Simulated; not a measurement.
# Monte Carlo for the magnet KCoF₃

KCoF₃ (space group Pm3̄m, No. 221); a = 4.071 Å. Exchange couplings were computed with PBEsol+U (a plane-wave cutoff of 420 eV and 4 × 8 × 8 k-points for the magnetic cell of 10 atoms), with U = 3.5 eV on Co d, in the antiferromagnetic state. A classical Heisenberg model with these couplings (pairs out to 4.1 Å, 768 spins in a periodic cell) was then sampled by Monte Carlo. The order parameter is 1 when all spins follow the pattern of the state that the couplings come from.

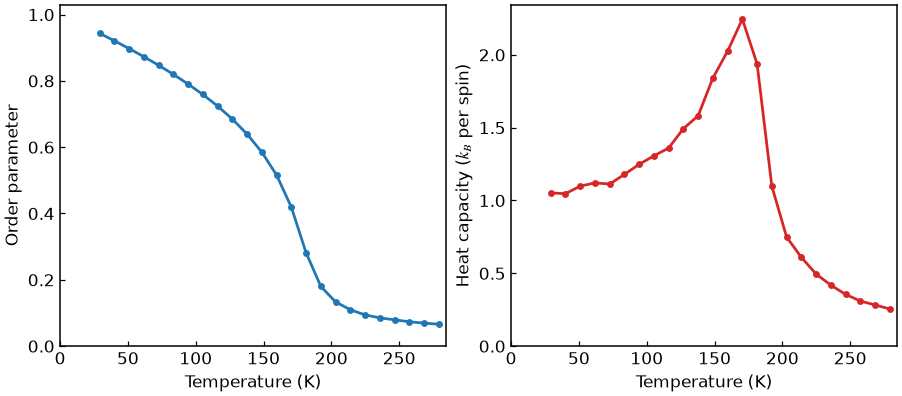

## Exercises

1. Read the transition temperature off the plots.
2. Mean-field theory with the same couplings gives 243 K. How far is that from the simulation, and why?

## Answers

1. The heat capacity is highest at 170 K, and the order parameter falls through one half at 161 K.
2. It lies 42 % above the peak. Mean-field theory leaves out fluctuations; the small cell also moves the peak down by a few per cent.

The heat capacity tends to about 1 k_B per spin at low temperature, as it must for classical spins; real, quantum spins freeze out and it goes to zero. The measured Néel temperature is about 117 K (PMC9892507); the peak computed here lies 46 % above it.

Cost of the run (SCF, exchange couplings and bands, from a saved state, PBEsol+U, spin-polarised, KCoF3, 10 atoms, k-mesh 4×8×8, cutoff 420 eV): 31 min of wall time on 8 threads of Arm Neoverse V1, shared host. The earlier runs whose files it reads are not counted.
